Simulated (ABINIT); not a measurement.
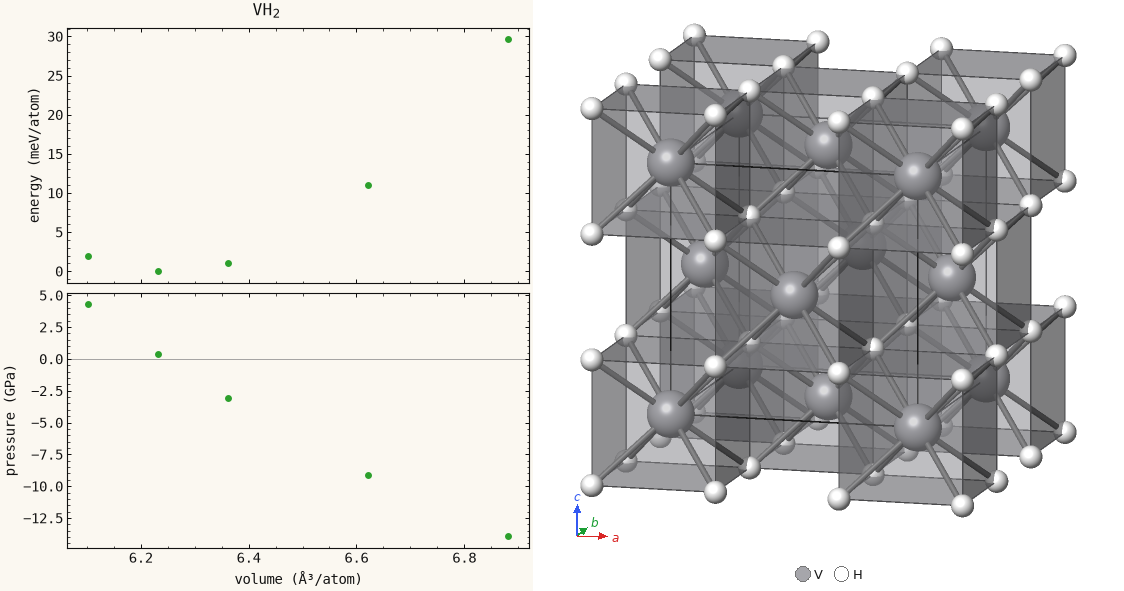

The figure shows the energy and pressure against volume for VH₂, space group Fm-3m (No. 225). The conventional cell is drawn beside the plot.

The given structure:
```
CELL_PARAMETERS angstrom
0.00000 2.13550 2.13550
2.13550 0.00000 2.13550
2.13550 2.13550 0.00000
ATOMIC_POSITIONS crystal
V 0.00000 0.00000 0.00000
H 0.75000 0.75000 0.75000
H 0.25000 0.25000 0.25000
```

Calculation (ABINIT 10.8.3): plane-wave DFT, collinear spins; energies at scaled volumes of the given cell, shape and fractions fixed, counted from the fit's minimum, third-order Birch-Murnaghan fit. Level: PBE, collinear spin.

- k mesh: 11×11×11
- occupations: Fermi–Dirac
- smearing width: 0.05 eV
- potentials: JTH PAW PBE v2.0
- wave cutoff: 680.3 eV
- program settings: ecut fine grid 1278.94 eV

The points at volume 6.4924 Å³/atom and 6.7521 Å³/atom are left out of the plot. What values does the calculation give there?

```csv
volume (Å³/atom),energy (meV/atom),pressure (GPa)
6.4924,4.81,-6.24
6.7521,19.32,-11.63
```

Keep in mind: pressures at fixed basis lie under the slope of the energies.

Run time: the PBE equation of state behind this (3 atoms in its input) took 4.2 min of wall time on one thread of Arm Neoverse V1. The command was `abinit run.abi > log 2>&1`. The host was shared with other jobs, which can slow a run.
